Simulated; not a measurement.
# The band structure of LiBH₄

LiBH₄ in the cubic space group F4̄3m, with a = 5.711 Å. The plot shows bands calculated with the LDA functional (a plane-wave cutoff of 420 eV and 6 × 6 × 6 k-points). Dots are the computed points. Zero is the top of the valence band.

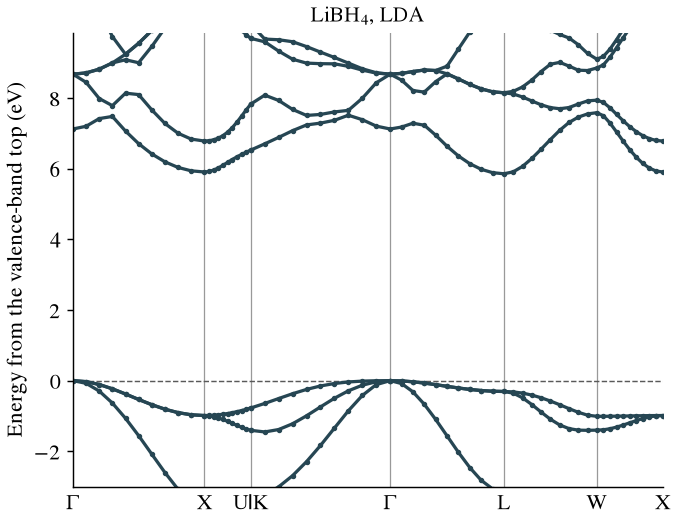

## Read from the plot

1. Where on the path is the highest filled state?
2. Where does the lowest empty state lie?
3. Is the gap on this path direct, and how large is it?

## Answers

1. At Γ.
2. At L.
3. Indirect, 5.86 eV; the smallest vertical gap is 6.16 eV.

Gaps from LDA tend to fall short of measured ones, often by a third or more. The structure is taken as given: this run doesn't tell whether it is the form that the compound takes at room conditions.

Cost of the run (SCF and bands, LDA, LiBH4, 6 atoms, k-mesh 6×6×6, cutoff 420 eV): 1.1 s of wall time on 8 threads of Arm Neoverse V2, shared host.
